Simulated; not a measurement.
# Br interstitial in SrBr₂: how the atoms around it move

A Br interstitial in SrBr₂, a crystal with space group Pnma: neutral, in a supercell of 73 atoms whose total spin moment was set to 1 μB. The atoms were relaxed with PBEsol.

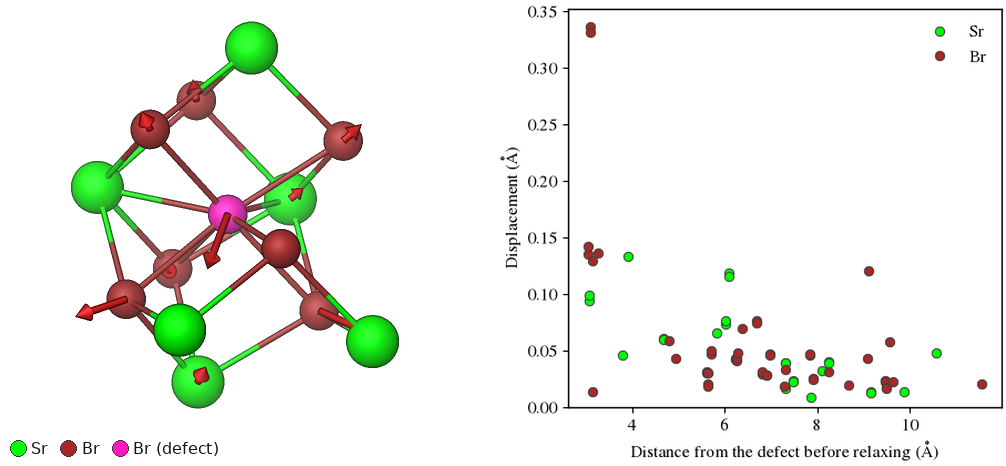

Left: the surroundings of the defect before relaxing, with arrows 4 times as long as the displacements. Right: how far each other atom moves.

The nearest neighbours of the Br atom are seven Br and two Sr. Some of them move toward it and others away: Br from 3.05–3.26 Å to 2.94–3.50 Å; Sr from 3.07 Å to 3.03–3.04 Å. One Sr from farther out comes as near as that, 3.44 Å away. Br itself leaves the site's centre by 0.39 Å. The largest displacement of another atom is 0.34 Å; beyond 5.6 Å, half the shortest distance between a defect and its periodic image, no atom moves by more than 0.13 Å.

Measured cost: 7.9 min on 4 threads of Intel Xeon Platinum 8259CL at 2.50GHz (Skylake/Cascade Lake), shared host (relaxation of atoms, PBEsol, spin-polarised, Sr24Br49, 73 atoms, k-mesh 1×1×1, cutoff 420 eV).
